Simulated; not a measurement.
# AlNH (quartet): one geometry, many settings at distance N2–H3 = 2.727 Å

Aim: run AlNH (quartet) at one geometry under a spread of methods and options, and see what each costs and gives.

Program: an electronic-structure code, Gaussian basis. Level of theory: the settings change from run to run. These are calculated values, not measurements.

20 further runs of the same task are left out: 6 for a known fault of the program, 12 that didn't finish, 2 set aside as unsound or not needed.

### 1 The system

The geometry derives from a PBE0/def2-TZVP stationary point (not a proven minimum). One bond is set to the value named and the two fragments are kept rigid.

3 atoms, charge 0, spin multiplicity 4.

Atoms are counted from 1 here; the program's logs count them from 0.

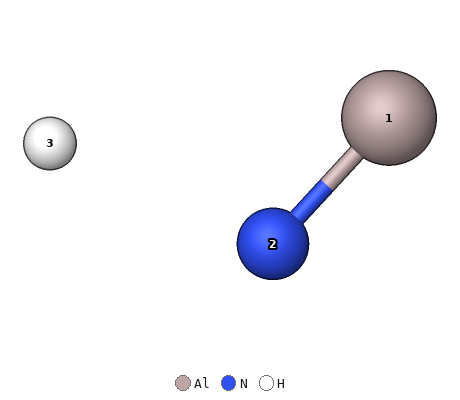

The geometry (aluminium light grey, nitrogen blue, hydrogen white); atoms are numbered from 1 in the order of the file.

### 2 MP2 on ROHF/def2-SVP

File in.yaml:

```yaml
crystal:
  periodic: [false, false, false]
  atoms:
    - {symbol: Al, position_ang: [0.000000, 0.005645, 0.705855]}
    - {symbol: N, position_ang: [0.000000, 0.158406, -1.196994]}
    - {symbol: H, position_ang: [0.000000, -2.352392, -2.261148]}
basis:
  gaussian: {orbitals: def2-SVP}
magnetization: {spin_polarized: false, initial_magnetization: 3}
correlation: {method: mp2, electrons: all}
accuracy: high
```

Started as:

```
> dft run in.yaml --threads 1 --pin off --events-out ev --progress --plain --max-ram 2393MiB
```

The program printed:

```text
Functional definition: HF
  name "HF"
  cite "Fock, Z. Phys. 61, 126 (1930) doi:10.1007/BF01340294"
  parent pbe
  exchange = exact_x
  correlation = 0
673 factors; integrals over basis functions are off by at most 3.9e-9 eV
mean field evaluation 1: about -8068.1331 eV, gradient 2.0e1 eV
mean field evaluation 2: about -8068.1692 eV, gradient 2.1e1 eV
mean field evaluation 4: about -8070.7885 eV, gradient 4.1e0 eV
mean field evaluation 8: about -8071.7140 eV, gradient 7.6e-1 eV
mean field evaluation 16: about -8071.9960 eV, gradient 1.6e0 eV
mean field evaluation 32: about -8062.7729 eV, gradient 2.6e1 eV
mean field evaluation 64: about -8066.9047 eV, gradient 7.3e-1 eV
mean field evaluation 96: about -8071.6698 eV, gradient 3.1e-1 eV
mean field evaluation 128: about -8072.2581 eV, gradient 1.5e0 eV
mean field evaluation 160: about -8072.3148 eV, gradient 5.8e-1 eV
mean field evaluation 192: about -8062.8848 eV, gradient 3.2e1 eV
mean field evaluation 224: about -8071.7067 eV, gradient 2.4e-1 eV
mean field evaluation 256: about -8072.0212 eV, gradient 1.5e0 eV
mean field -8072.31913960 eV, -296.6522567660 hartree, gradient 1.9e-8 eV, S^2 3.750000; 17 other end points of the search recorded, 0 dependent functions left out
mean field evaluation 288: about -8072.4668 eV, gradient 1.0e-1 eV
mean field evaluation 320: about -8072.4726 eV, gradient 6.0e-2 eV
mean field evaluation 352: about -8071.9387 eV, gradient 7.5e-1 eV
mean field evaluation 384: about -8072.3747 eV, gradient 1.8e0 eV
reference -8072.31913960 eV, -296.6522567660 hartree; 12, 9 occupied and 25, 28 virtual orbitals, 673 factors
second order -4.01613214 eV of doubles, -0.09230412 eV of singles
Total energy: -8076.42757586 eV, -296.8032390135 hartree
```

Wall time 1.9 s (1 thread of Arm Neoverse V2, shared host).

### 3 NEVPT2(7,5)/6-31G

Changes to in.yaml since step 2:

```diff
@@ -7,5 +7,4 @@
 basis:
-  gaussian: {orbitals: def2-SVP}
+  gaussian: {orbitals: 6-31G}
 magnetization: {spin_polarized: false, initial_magnetization: 3}
-correlation: {method: mp2, electrons: all}
-accuracy: high
+correlation: {method: sc_nevpt2, electrons: outside_noble_gas, active_space: {window: {electrons: 7, orbitals: 5}}}
```

Same command.

The program printed (excerpt; [...] marks lines left out):

```text
Functional definition: HF
  name "HF"
  cite "Fock, Z. Phys. 61, 126 (1930) doi:10.1007/BF01340294"
  parent pbe
[...]
305 factors; integrals over basis functions are off by at most 1.8e-4 eV
[...]
mean field -8074.75646448 eV, -296.7418268032 hartree, gradient 4.9e-6 eV, S^2 3.750000; 15 other end points of the search recorded, 0 dependent functions left out
reference -8074.75646448 eV, -296.7418268032 hartree; 12, 9 occupied and 12, 15 virtual orbitals, 305 factors
state -8074.75660643 eV, -296.7418320198 hartree
state -8074.75660643 eV, -296.7418320198 hartree; corrected -8076.64873035 eV, -296.8113662911 hartree
WARN: 2 active orbitals are nearly empty or full. The corrections depend on them more than the energy does, and are more stable in an active space without them
Total energy: -8076.64873035 eV, -296.8113662911 hartree
```

Run time: 0.84 s. Hardware: 1 thread of Arm Neoverse V2, shared host.

From the report: 6 determinants; active occupations 2.00, 2.00, 1.00, 1.00, 1.00. The report marks this result as in doubt.

### 4 MP2 on ROHF/def2-SVPD

File in.yaml:

```yaml
crystal:
  periodic: [false, false, false]
  atoms:
    - {symbol: Al, position_ang: [0.000000, 0.005645, 0.705855]}
    - {symbol: N, position_ang: [0.000000, 0.158406, -1.196994]}
    - {symbol: H, position_ang: [0.000000, -2.352392, -2.261148]}
basis:
  gaussian: {orbitals: def2-SVPD}
magnetization: {spin_polarized: false, initial_magnetization: 3}
correlation: {method: mp2, electrons: valence}
accuracy: high
```

Same command.

The program printed (excerpt; [...] marks lines left out):

```text
Functional definition: HF
  name "HF"
  cite "Fock, Z. Phys. 61, 126 (1930) doi:10.1007/BF01340294"
  parent pbe
[...]
987 factors; integrals over basis functions are off by at most 3.2e-9 eV
[...]
mean field -8072.49274500 eV, -296.6586366467 hartree, gradient 2.5e-8 eV, S^2 3.750000; 17 other end points of the search recorded, 0 dependent functions left out
[...]
6 core orbitals not correlated: weight in the atoms' cores, before any rotation towards them, 1.000 or more for the frozen orbitals, at most 0.000 for the correlated occupied ones
reference -8072.49274500 eV, -296.6586366467 hartree; 6, 3 occupied and 40, 43 virtual orbitals, 987 factors
second order -4.00705078 eV of doubles, -0.09738585 eV of singles
Total energy: -8076.59718164 eV, -296.8094719110 hartree
```

It took 3.4 s on 1 thread of Arm Neoverse V2, shared host.

### 5 CCSD(T) on ROHF/def2-mTZVP

Changes to in.yaml since step 4:

```diff
@@ -7,5 +7,5 @@
 basis:
-  gaussian: {orbitals: def2-SVPD}
+  gaussian: {orbitals: def2-mTZVP}
 magnetization: {spin_polarized: false, initial_magnetization: 3}
-correlation: {method: mp2, electrons: valence}
+correlation: {method: ccsd_t, electrons: all}
 accuracy: high
```

The command is unchanged.

The program printed (excerpt; [...] marks lines left out):

```text
Functional definition: HF
  name "HF"
  cite "Fock, Z. Phys. 61, 126 (1930) doi:10.1007/BF01340294"
  parent pbe
[...]
747 factors; integrals over basis functions are off by at most 3.7e-9 eV
[...]
mean field -8076.37289419 eV, -296.8012294994 hartree, gradient 2.9e-8 eV, S^2 3.750000; 17 other end points of the search recorded, 0 dependent functions left out
[...]
determinant -8076.37289419 eV, -296.8012294994 hartree, with singles and doubles -8083.70565353 eV, -297.0707034347 hartree
determinant -8075.73759635 eV, -296.7778827344 hartree, with singles and doubles -8083.49361993 eV, -297.0629113437 hartree
determinant -8075.71102320 eV, -296.7769061889 hartree, with singles and doubles -8083.44722540 eV, -297.0612063762 hartree
determinant -8071.66891142 eV, -296.6283613211 hartree, with singles and doubles -8078.82749914 eV, -296.8914345676 hartree
determinant -8071.04728702 eV, -296.6055170456 hartree, with singles and doubles -8079.33035419 eV, -296.9099141497 hartree
determinant -8076.37289419 eV, -296.8012294994 hartree, with singles and doubles -8083.70847623 eV, -297.0708071670 hartree
determinant -8075.73759635 eV, -296.7778827344 hartree, with singles and doubles -8083.50169246 eV, -297.0632080037 hartree
determinant -8075.71102320 eV, -296.7769061889 hartree, with singles and doubles -8083.45781639 eV, -297.0615955879 hartree
[...]
reference -8076.37289419 eV, -296.8012294994 hartree; 12, 9 occupied and 32, 35 virtual orbitals, 747 factors
second order -6.42048212 eV of doubles, -0.09347324 eV of singles
cycle   1  -7.33557822 eV  change    3.8e-6 eV  update   4.5e-6
[...]
cycle  22  -7.33557542 eV  change   1.4e-10 eV  update   1.6e-9
perturbative correction -0.15649365 eV, -0.0057510354 hartree
Total energy: -8083.86496326 eV, -297.0765579592 hartree
```

It took 19 s on 1 thread of Arm Neoverse V2, shared host.

From the report: correlation -7.4921 eV; T1 0.024; largest double amplitude 0.08.

### 6 CCSDT/6-31++G**

File in.yaml:

```yaml
crystal:
  periodic: [false, false, false]
  atoms:
    - {symbol: Al, position_ang: [0.000000, 0.005645, 0.705855]}
    - {symbol: N, position_ang: [0.000000, 0.158406, -1.196994]}
    - {symbol: H, position_ang: [0.000000, -2.352392, -2.261148]}
basis:
  gaussian: {orbitals: "6-31++G**"}
magnetization: {spin_polarized: true, initial_magnetization: 3}
hamiltonian: {xc: {name: r2SCAN}}
correlation: {method: ccsdt, electrons: outside_noble_gas}
```

Same command.

The program printed (excerpt; [...] marks lines left out):

```text
Functional definition: r2SCAN
  name "r2SCAN"
  cite "Furness, Kaplan, Ning, Perdew & Sun, J. Phys. Chem. Lett. 11, 8208 (2020) doi:10.1021/acs.jpclett.0c02405"
  cite "Furness, Kaplan, Ning, Perdew & Sun, J. Phys. Chem. Lett. 11, 9248 (2020) doi:10.1021/acs.jpclett.0c03077"
  parent r2scan
[...]
752 factors; integrals over basis functions are off by at most 2.4e-7 eV
[...]
mean field -8094.58304595 eV, -297.4704402332 hartree, gradient 7.8e-6 eV, S^2 3.814646; 8 other end points of the search recorded, 0 dependent functions left out
6 core orbitals not correlated: weight in the atoms' cores, before any rotation towards them, 1.000 or more for the frozen orbitals, at most 0.000 for the correlated occupied ones
reference -8074.54119248 eV, -296.7339157030 hartree; 6, 3 occupied and 36, 39 virtual orbitals, 752 factors
second order -4.92063994 eV of doubles, -0.31476635 eV of singles
cycle   1  -5.14769473 eV  change    9.6e-2 eV  update   1.2e-1
[...]
cycle  44  -5.78697922 eV  change   -7.7e-7 eV  update   9.1e-7
Total energy: -8080.32817170 eV, -296.9465832667 hartree
```

It took 34 s on 1 thread of Arm Neoverse V2, shared host.

From the report: ⟨S²⟩ of the determinant 3.815 (pure quartet: 3.75); correlation -5.7870 eV; T1 0.175; largest double amplitude 0.08. The orbitals are Kohn-Sham ones, so correlation energy and T1 don't compare with those on Hartree-Fock orbitals.

### 7 The runs in one table

Where basis and cores are those of an earlier FCI/6-31G run (-8077.7798 eV), and the state is the same kind, the miss against it is given. † marks a result that the program doubts.

| level | correlated | functions | energy (eV) | from FCI (meV) | time |
| --- | --- | --- | --- | --- | --- |
| MP2 on ROHF/def2-SVP | all | 37 | -8076.4276 |  | 1.9 s |
| NEVPT2(7,5)/6-31G † | outside noble gas | 24 | -8076.6487 | 1131.1 | 0.84 s |
| MP2 on ROHF/def2-SVPD | valence | 52 | -8076.5972 |  | 3.4 s |
| CCSD(T) on ROHF/def2-mTZVP | all | 44 | -8083.8650 |  | 19 s |
| CCSDT/6-31++G** (on r2SCAN orbitals) | outside noble gas | 48 | -8080.3282 |  | 34 s |

### 8 Summary of results

| quantity | value |
| --- | --- |
| runs | 5 |
| quickest | NEVPT2(7,5)/6-31G †, 0.84 s |
| slowest | CCSDT/6-31++G** (on r2SCAN orbitals), 34 s |

In words: Total energies in different bases, with other cores or another treatment of relativity can't be set against each other. CCSDT/6-31++G** (on r2SCAN orbitals) took 40 times as long as NEVPT2(7,5)/6-31G †; the jobs differ in more than the method.
